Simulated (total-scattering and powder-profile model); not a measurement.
# Preferred orientation in the powder pattern of Cu₂Pb₆Bi₈S₁₉

Cu₂Pb₆Bi₈S₁₉, monoclinic, space group C2/m (No. 12), a = 27.637 Å, b = 4.050 Å, c = 20.741 Å and β = 131.3°. The lines were simulated for X-rays of 0.3542 Å, once for crystallites that point in all directions alike and once for a sample with a preferred orientation. Lines that stand closer than their width are drawn as one, and each pattern is scaled to its own strongest.

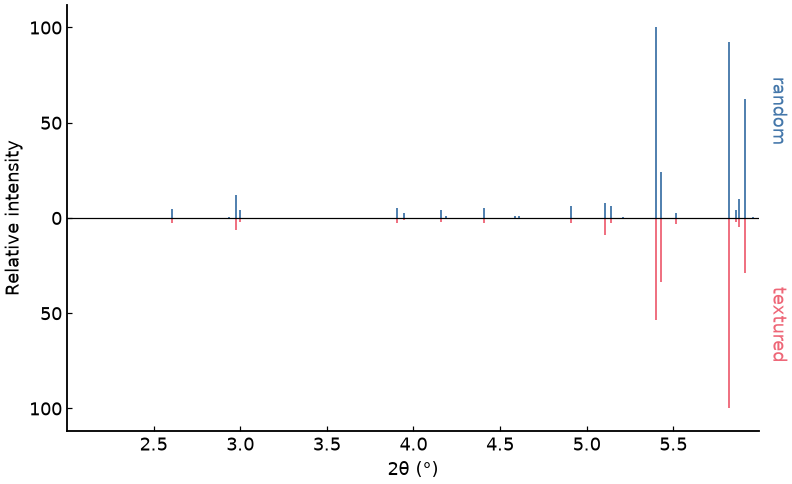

(203) at 5.4° changes most, from 100 % to 53 % of the strongest peak. The texture follows the March–Dollase function with parameter 0.7, under 1: crystallites lie mostly with (111) planes parallel to the sample's surface, as plates do, and reflections of planes near to them gain.
